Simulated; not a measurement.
**Geometry relaxation, with input and output: SiH4BrF**

- system: SiH4BrF, SMILES Br.[SiH3]F
- method: RKS PBE-D4/def2-SVP

Figures and captions count atoms from 1; the log counts them from 0 in places.

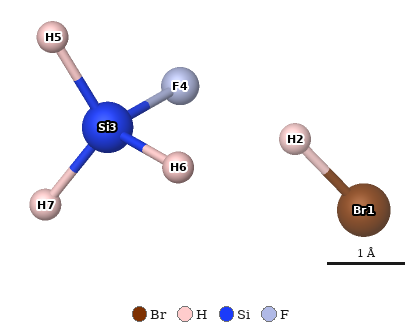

*The structure as given in the input (ball-and-stick view, seen at a tilt; atoms are numbered from 1 in the order of the input).*

**Results in brief**

| quantity | value |
| --- | --- |
| outcome | converged |
| total energy | −80676.6408 eV |
| mean-field energy | −80676.5416 eV |
| dispersion energy | −0.0992 eV |
| SCF solution under orbital rotations | stable |
| largest force (length of the vector) at the end | 0.018 eV/Å |
| dipole moment | 2.34 D |
| hardware | 4 threads of Intel Xeon @ 2.90GHz, 31 GiB of memory available, shared host |
| wall time | 7 s (CPU time 22 s) |
| peak memory | 0.15 GiB |

**Input file**
```yaml
crystal:
  periodic: [false, false, false]
  atoms:
    - {symbol: Br, position_ang: [0.459900, -0.117400, -3.400500]}
    - {symbol: H, position_ang: [-0.306900, -0.311800, -2.243500]}
    - {symbol: Si, position_ang: [0.020500, 0.112000, 1.228000]}
    - {symbol: F, position_ang: [-0.713200, -0.256700, -0.168800]}
    - {symbol: H, position_ang: [-1.027600, -0.062300, 2.219900]}
    - {symbol: H, position_ang: [0.459700, 1.483500, 1.047800]}
    - {symbol: H, position_ang: [1.107700, -0.847400, 1.317100]}
basis:
  gaussian: {orbitals: def2-SVP}
hamiltonian: {xc: pbe, dispersion: d4}
relax: {f_tol: 0.03, max_steps: 250}
```

Run as:
```bash
dft run in.yaml --threads 4 --pin off --events-out ev --progress --plain --max-ram 9574MiB
```

**What the program printed**
```
Functional definition: PBE
  name "PBE"
  cite "Perdew, Burke & Ernzerhof, Phys. Rev. Lett. 77, 3865 (1996) doi:10.1103/PhysRevLett.77.3865"
  parent pbe
  parameter kappa = 0.804
  parameter beta = 0.06672455060314922
  exchange = pbe_x(kappa = kappa, mu = beta*pi^2/3)
  correlation = pbe_c(beta = beta)
921 factors; their error is unknown
mean field evaluation 1: about -80674.8708 eV, gradient 3.0e1 eV
mean field evaluation 2: about -80671.7347 eV, gradient 5.6e1 eV
mean field evaluation 4: about -80676.4558 eV, gradient 8.7e-1 eV
mean field evaluation 8: about -80676.3656 eV, gradient 2.3e-2 eV
mean field -80676.36559508 eV, -2964.8017512143 hartree, gradient 3.9e-5 eV, S^2 0.000000; 0 other end points of the search recorded, 0 dependent functions left out
the calculation of the forces begins
reference -80676.36563009 eV, -2964.8017525010 hartree; 31, 31 occupied and 53, 53 virtual orbitals, 921 factors
relax step   1: F+E_penalty+E_count = -80676.44931705 eV  Δ(F+E_penalty+E_count) = +0.000e0 eV  max|allowed force component| = 1.185e0 eV/Å  Δτ_max = 0.0000 Å  (23 SCF iters, accepted)
these checks for a lower state are left out or cut short: starts, cluster_reference, orbital_swaps, neighbouring_geometries, increment
921 factors; their error is unknown
mean field evaluation 16: about -80676.6206 eV, gradient 5.8e-2 eV
mean field -80676.52929236 eV, -2964.8077669785 hartree, gradient 1.4e-5 eV, S^2 0.000000; 0 other end points of the search recorded, 0 dependent functions left out
the calculation of the forces begins
reference -80676.52932695 eV, -2964.8077682499 hartree; 31, 31 occupied and 53, 53 virtual orbitals, 921 factors
relax step   2: F+E_penalty+E_count = -80676.61612553 eV  Δ(F+E_penalty+E_count) = -1.668e-1 eV  max|allowed force component| = 4.617e-1 eV/Å  Δτ_max = 0.1118 Å  (26 SCF iters, accepted)
these checks for a lower state are left out or cut short: starts, cluster_reference, orbital_swaps, neighbouring_geometries, increment
921 factors; their error is unknown
mean field -80676.54097092 eV, -2964.8081961576 hartree, gradient 1.2e-5 eV, S^2 0.000000; 0 other end points of the search recorded, 0 dependent functions left out
the calculation of the forces begins
reference -80676.54100529 eV, -2964.8081974207 hartree; 31, 31 occupied and 53, 53 virtual orbitals, 921 factors
relax step   3: F+E_penalty+E_count = -80676.62855542 eV  Δ(F+E_penalty+E_count) = -1.243e-2 eV  max|allowed force component| = 2.334e-1 eV/Å  Δτ_max = 0.0630 Å  (26 SCF iters, accepted)
these checks for a lower state are left out or cut short: starts, cluster_reference, orbital_swaps, neighbouring_geometries, increment
921 factors; their error is unknown
mean field evaluation 32: about -80676.5426 eV, gradient 2.2e-5 eV
mean field -80676.54263396 eV, -2964.8082572735 hartree, gradient 1.1e-5 eV, S^2 0.000000; 0 other end points of the search recorded, 0 dependent functions left out
the calculation of the forces begins
reference -80676.54266810 eV, -2964.8082585279 hartree; 31, 31 occupied and 53, 53 virtual orbitals, 921 factors
relax step   4: F+E_penalty+E_count = -80676.63162935 eV  Δ(F+E_penalty+E_count) = -3.074e-3 eV  max|allowed force component| = 5.820e-2 eV/Å  Δτ_max = 0.0544 Å  (27 SCF iters, accepted)
these checks for a lower state are left out or cut short: starts, cluster_reference, orbital_swaps, neighbouring_geometries, increment
921 factors; their error is unknown
mean field -80676.54267863 eV, -2964.8082589150 hartree, gradient 1.1e-5 eV, S^2 0.000000; 0 other end points of the search recorded, 0 dependent functions left out
the calculation of the forces begins
reference -80676.54271261 eV, -2964.8082601635 hartree; 31, 31 occupied and 53, 53 virtual orbitals, 921 factors
relax step   5: F+E_penalty+E_count = -80676.63329412 eV  Δ(F+E_penalty+E_count) = -1.665e-3 eV  max|allowed force component| = 6.433e-2 eV/Å  Δτ_max = 0.0646 Å  (26 SCF iters, accepted)
these checks for a lower state are left out or cut short: starts, cluster_reference, orbital_swaps, neighbouring_geometries, increment
921 factors; their error is unknown
mean field -80676.54215071 eV, -2964.8082395141 hartree, gradient 9.3e-6 eV, S^2 0.000000; 0 other end points of the search recorded, 0 dependent functions left out
the calculation of the forces begins
reference -80676.54218439 eV, -2964.8082407518 hartree; 31, 31 occupied and 53, 53 virtual orbitals, 921 factors
relax step   6: F+E_penalty+E_count = -80676.63565690 eV  Δ(F+E_penalty+E_count) = -2.363e-3 eV  max|allowed force component| = 1.456e-1 eV/Å  Δτ_max = 0.1319 Å  (27 SCF iters, accepted)
these checks for a lower state are left out or cut short: starts, cluster_reference, orbital_swaps, neighbouring_geometries, increment
921 factors; their error is unknown
mean field -80676.54113829 eV, -2964.8082023086 hartree, gradient 9.5e-6 eV, S^2 0.000000; 0 other end points of the search recorded, 0 dependent functions left out
the calculation of the forces begins
reference -80676.54117134 eV, -2964.8082035231 hartree; 31, 31 occupied and 53, 53 virtual orbitals, 921 factors
relax step   7: F+E_penalty+E_count = -80676.63747857 eV  Δ(F+E_penalty+E_count) = -1.822e-3 eV  max|allowed force component| = 1.585e-1 eV/Å  Δτ_max = 0.1224 Å  (26 SCF iters, accepted)
these checks for a lower state are left out or cut short: starts, cluster_reference, orbital_swaps, neighbouring_geometries, increment
921 factors; their error is unknown
mean field -80676.54232284 eV, -2964.8082458400 hartree, gradient 1.1e-5 eV, S^2 0.000000; 0 other end points of the search recorded, 0 dependent functions left out
the calculation of the forces begins
reference -80676.54235581 eV, -2964.8082470516 hartree; 31, 31 occupied and 53, 53 virtual orbitals, 921 factors
relax step   8: F+E_penalty+E_count = -80676.63902429 eV  Δ(F+E_penalty+E_count) = -1.546e-3 eV  max|allowed force component| = 7.340e-2 eV/Å  Δτ_max = 0.0603 Å  (26 SCF iters, accepted)
these checks for a lower state are left out or cut short: starts, cluster_reference, orbital_swaps, neighbouring_geometries, increment
921 factors; their error is unknown
mean field evaluation 64: about -80676.6329 eV, gradient 1.2e0 eV
mean field -80676.54252248 eV, -2964.8082531766 hartree, gradient 1.0e-5 eV, S^2 0.000000; 0 other end points of the search recorded, 0 dependent functions left out
the calculation of the forces begins
reference -80676.54255547 eV, -2964.8082543888 hartree; 31, 31 occupied and 53, 53 virtual orbitals, 921 factors
relax step   9: F+E_penalty+E_count = -80676.63958762 eV  Δ(F+E_penalty+E_count) = -5.633e-4 eV  max|allowed force component| = 7.603e-2 eV/Å  Δτ_max = 0.0274 Å  (27 SCF iters, accepted)
these checks for a lower state are left out or cut short: starts, cluster_reference, orbital_swaps, neighbouring_geometries, increment
921 factors; their error is unknown
mean field -80676.54157713 eV, -2964.8082184355 hartree, gradient 1.1e-5 eV, S^2 0.000000; 0 other end points of the search recorded, 0 dependent functions left out
the calculation of the forces begins
reference -80676.54160998 eV, -2964.8082196429 hartree; 31, 31 occupied and 53, 53 virtual orbitals, 921 factors
relax step  10: F+E_penalty+E_count = -80676.64073395 eV  Δ(F+E_penalty+E_count) = -1.146e-3 eV  max|allowed force component| = 1.795e-2 eV/Å  Δτ_max = 0.0596 Å  (26 SCF iters, accepted)
```

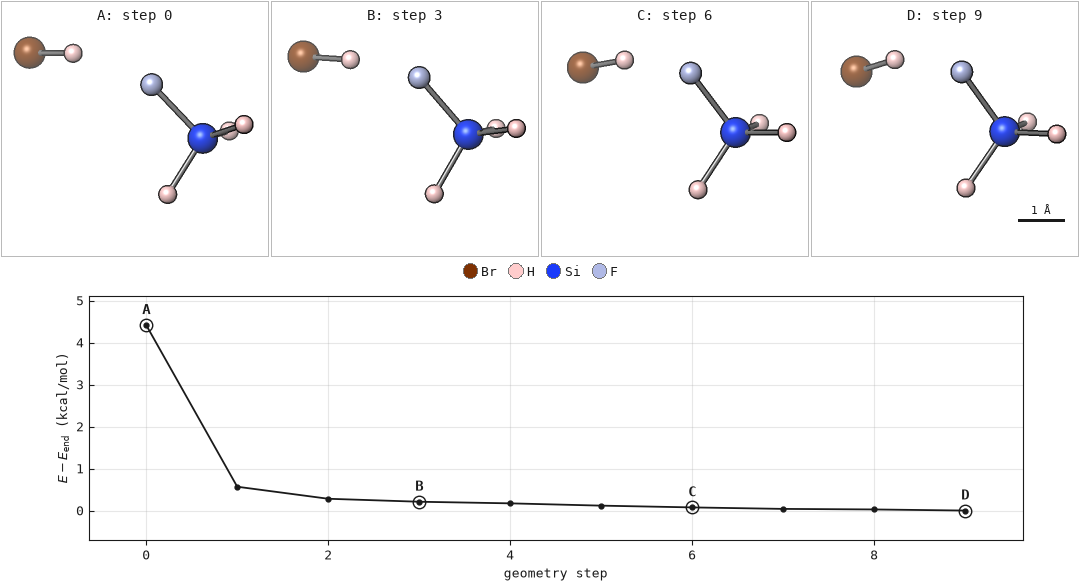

*Frames of the relaxation (ball-and-stick view, seen at an oblique angle) above the curves, on which the letters mark them (the first geometry is step 0 here and step 1 in the log).*

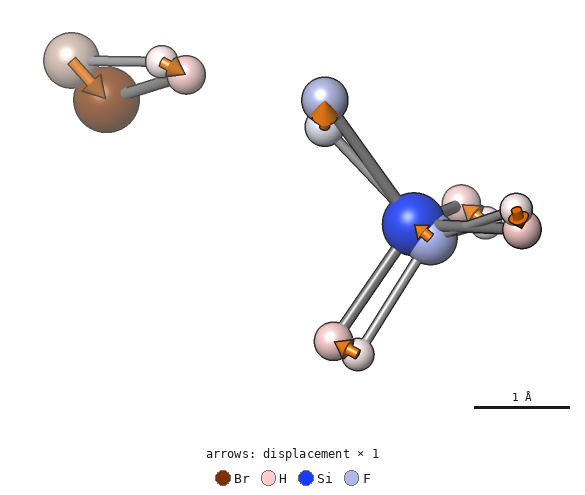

*Start (faint) and end (solid) with the displacements as orange arrows, at true length (ball-and-stick view, seen at an oblique angle). The two geometries are laid on each other by the best rigid fit.*

After 9 geometry steps the energy has fallen by 4.41 kcal/mol. Largest force component: 1.2 eV/Å at the start, 0.018 eV/Å at the end. The largest move after the best rigid fit is that of Br1, 0.55 Å. Largest moves by element: Br 0.55 Å, F 0.41 Å, H 0.34 Å, Si 0.23 Å. Among the contacts that change: Si3–H5 1.454 → 1.499 Å, Br1–H2 1.402 → 1.444 Å, Si3–F4 1.620 → 1.659 Å. Among the angles that change: F4–Si3–H6 104.2° → 108.1°, H5–Si3–H6 114.6° → 110.9°, F4–Si3–H5 103.6° → 107.1°. (Atoms are counted from 1 in the order of the input.)

```
921 factors; their error is unknown
mean field -80676.54157713 eV, -2964.8082184355 hartree, gradient 1.0e-5 eV, S^2 0.000000; 1 other end points of the search recorded, 0 dependent functions left out
the calculation of the forces begins
reference -80676.54160998 eV, -2964.8082196429 hartree; 31, 31 occupied and 53, 53 virtual orbitals, 921 factors
Total energy: -80676.64076681 eV, -2964.8118635889 hartree
Atom 0 at     0.726879    -0.003089    -2.924000 Å, force     0.005375     0.000826    -0.001159 eV/Å
Atom 1 at    -0.300448    -0.264265    -1.943263 Å, force    -0.004045    -0.001554    -0.000309 eV/Å
Atom 2 at    -0.044822     0.070067     1.010239 Å, force     0.003689     0.000427    -0.002068 eV/Å
Atom 3 at    -1.100686    -0.390497    -0.183273 Å, force     0.002304     0.003642     0.017951 eV/Å
Atom 4 at    -0.794620     0.018177     2.307157 Å, force    -0.004589    -0.002111    -0.009622 eV/Å
Atom 5 at     0.413454     1.465228     0.714145 Å, force    -0.001992    -0.001035    -0.001054 eV/Å
Atom 6 at     1.100343    -0.895722     1.018995 Å, force    -0.000743    -0.000196    -0.003738 eV/Å
Dipole moment:     0.001595     0.043801     0.485713 e Å
```

**Trajectory as extended XYZ (Å, eV, eV/Å), 10 frames, from step=1 to step=10**
```
7
Properties=species:S:1:pos:R:3:forces:R:3 step=1 energy=-80676.44932
Br    0.4599   -0.1174   -3.4005    0.5285   0.1282  -0.8303
H    -0.3069   -0.3118   -2.2435   -0.5086  -0.1117   0.9097
Si    0.0205    0.1120    1.2280   -0.1784  -0.1249  -0.4457
F    -0.7132   -0.2567   -0.1688   -0.6427  -0.3163  -1.1851
H    -1.0276   -0.0623    2.2199   -0.3897  -0.0072   0.8942
H     0.4597    1.4835    1.0478    0.4119   0.9033   0.2440
H     1.1077   -0.8474    1.3171    0.7790  -0.4714   0.4131
7
Properties=species:S:1:pos:R:3:forces:R:3 step=2 energy=-80676.61613
Br    0.4709   -0.1113   -3.3549    0.1300   0.0262  -0.2244
H    -0.2800   -0.2909   -2.1499   -0.1027  -0.0131   0.2384
Si   -0.0071    0.0948    1.1427    0.0888   0.0433   0.3130
F    -0.7903   -0.2902   -0.2425   -0.2840  -0.1359  -0.4617
H    -0.9917   -0.0482    2.2538   -0.0665  -0.0031   0.1225
H     0.4713    1.4990    1.0360    0.0776   0.1938  -0.0139
H     1.1270   -0.8534    1.3147    0.1567  -0.1113   0.0261
7
Properties=species:S:1:pos:R:3:forces:R:3 step=3 energy=-80676.62856
Br    0.4870   -0.1065   -3.3375   -0.0062  -0.0032   0.0210
H    -0.2466   -0.2703   -2.1055    0.0156   0.0099   0.0006
Si   -0.0183    0.0887    1.1257    0.0865   0.0478   0.2334
F    -0.8492   -0.3126   -0.2411   -0.0842  -0.0426  -0.1646
H    -0.9737   -0.0392    2.2759    0.0250   0.0041  -0.0259
H     0.4696    1.5009    0.9978   -0.0184  -0.0129  -0.0339
H     1.1312   -0.8611    1.2847   -0.0184  -0.0032  -0.0306
7
Properties=species:S:1:pos:R:3:forces:R:3 step=4 energy=-80676.63163
Br    0.5072   -0.0974   -3.2915   -0.0034   0.0001   0.0339
H    -0.2269   -0.2543   -2.0573    0.0043   0.0020  -0.0215
Si   -0.0241    0.0846    1.1107    0.0254   0.0160   0.0582
F    -0.8913   -0.3293   -0.2384    0.0039   0.0018  -0.0015
H    -0.9522   -0.0303    2.2851    0.0345   0.0047  -0.0401
H     0.4604    1.4964    0.9479   -0.0248  -0.0468  -0.0114
H     1.1270   -0.8699    1.2434   -0.0399   0.0222  -0.0175
7
Properties=species:S:1:pos:R:3:forces:R:3 step=5 energy=-80676.63329
Br    0.5367   -0.0839   -3.2356    0.0071   0.0042   0.0265
H    -0.2215   -0.2449   -2.0165   -0.0110  -0.0053  -0.0241
Si   -0.0284    0.0810    1.0934   -0.0247  -0.0078  -0.0388
F    -0.9313   -0.3444   -0.2326    0.0365   0.0185   0.0643
H    -0.9253   -0.0203    2.2910    0.0154   0.0017  -0.0209
H     0.4497    1.4892    0.8987   -0.0080  -0.0246  -0.0011
H     1.1203   -0.8768    1.2017   -0.0154   0.0134  -0.0058
7
Properties=species:S:1:pos:R:3:forces:R:3 step=6 energy=-80676.63566
Br    0.6080   -0.0532   -3.1289   -0.0605  -0.0104   0.1122
H    -0.2470   -0.2456   -1.9738    0.0561   0.0081  -0.1104
Si   -0.0346    0.0760    1.0650   -0.0853  -0.0317  -0.1406
F    -0.9975   -0.3667   -0.2182    0.0877   0.0431   0.1456
H    -0.8800   -0.0043    2.3014    0.0183   0.0019  -0.0282
H     0.4374    1.4782    0.8218   -0.0077  -0.0165   0.0137
H     1.1138   -0.8845    1.1328   -0.0087   0.0055   0.0077
7
Properties=species:S:1:pos:R:3:forces:R:3 step=7 energy=-80676.63748
Br    0.6702   -0.0249   -3.0273   -0.1254  -0.0293   0.1585
H    -0.2802   -0.2565   -1.9519    0.1261   0.0288  -0.1567
Si   -0.0365    0.0732    1.0361   -0.1275  -0.0372  -0.1063
F    -1.0494   -0.3809   -0.2058    0.1147   0.0516   0.1551
H    -0.8393    0.0080    2.3031    0.0261   0.0013  -0.0467
H     0.4265    1.4740    0.7667   -0.0027  -0.0327   0.0033
H     1.1088   -0.8930    1.0791   -0.0113   0.0176  -0.0072
7
Properties=species:S:1:pos:R:3:forces:R:3 step=8 energy=-80676.63902
Br    0.7117   -0.0099   -2.9948   -0.0263  -0.0050   0.0473
H    -0.2763   -0.2556   -1.9697    0.0022  -0.0014  -0.0104
Si   -0.0454    0.0700    1.0313   -0.0642  -0.0211  -0.0660
F    -1.0952   -0.3928   -0.1685    0.0734   0.0274   0.0207
H    -0.8058    0.0202    2.3218    0.0067   0.0011   0.0023
H     0.4125    1.4656    0.7332    0.0059  -0.0105   0.0052
H     1.0986   -0.8976    1.0469    0.0023   0.0096   0.0009
7
Properties=species:S:1:pos:R:3:forces:R:3 step=9 energy=-80676.63959
Br    0.7122   -0.0093   -2.9814    0.0233   0.0055  -0.0184
H    -0.2967   -0.2667   -1.9841   -0.0263  -0.0051   0.0435
Si   -0.0442    0.0715    1.0339    0.0053  -0.0018  -0.0760
F    -1.0771   -0.3851   -0.1799   -0.0134  -0.0015   0.0200
H    -0.8094    0.0174    2.3212   -0.0097  -0.0048  -0.0053
H     0.4154    1.4669    0.7411    0.0095   0.0052   0.0189
H     1.1001   -0.8948    1.0493    0.0114   0.0024   0.0174
7
Properties=species:S:1:pos:R:3:forces:R:3 step=10 energy=-80676.64073
Br    0.7269   -0.0031   -2.9240    0.0054   0.0008  -0.0012
H    -0.3004   -0.2643   -1.9433   -0.0040  -0.0016  -0.0003
Si   -0.0448    0.0701    1.0102    0.0037   0.0004  -0.0021
F    -1.1007   -0.3905   -0.1833    0.0023   0.0036   0.0180
H    -0.7946    0.0182    2.3072   -0.0046  -0.0021  -0.0096
H     0.4135    1.4652    0.7141   -0.0020  -0.0010  -0.0011
H     1.1003   -0.8957    1.0190   -0.0007  -0.0002  -0.0037
```
